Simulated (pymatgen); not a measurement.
# What a change of the lattice constants does to the lines of CdF₂

CdF₂ in the orthorhombic space group Pnma, a = 5.845 Å, b = 3.560 Å and c = 6.950 Å (computed by DFT). Kinematic patterns for Ag Kα radiation (0.5609 Å), computed for this cell and for copies with all axes scaled by +0.5 % and +2.0 %.

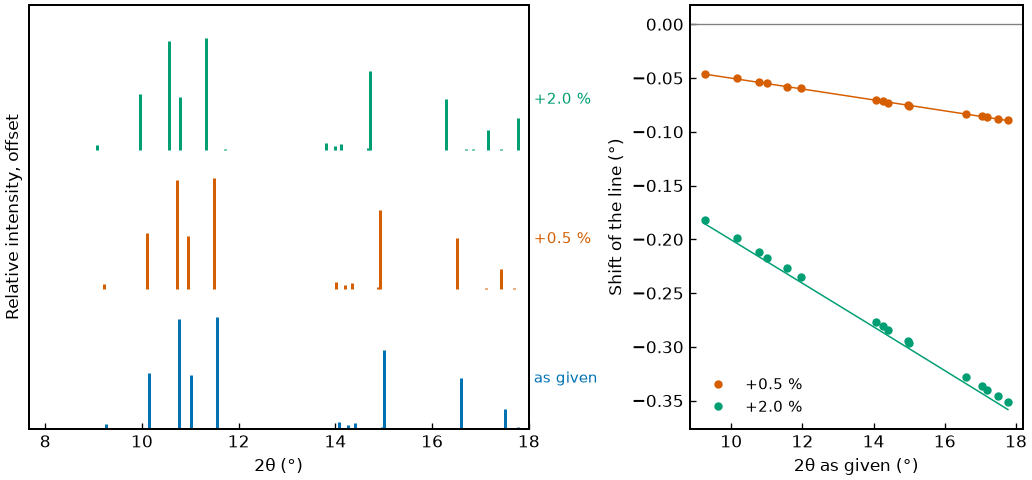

When every axis grows by 2.0 %, (002) at 9.26° moves by −0.18° and (203) at 17.77° by −0.35°. Differentiating Bragg's law gives Δ(2θ) = −2 tan θ · Δd/d (the curves on the right), so the same strain shifts lines at high angles most. That's why lattice constants are best taken from them. This is not the usual form of CdF₂, which has the space group Fm3̄m.

Run times and hardware (pymatgen, X-ray powder pattern, CdF2): 3 runs, 1.4 to 1.5 s each, on 1 thread of Arm Neoverse V1, shared host.
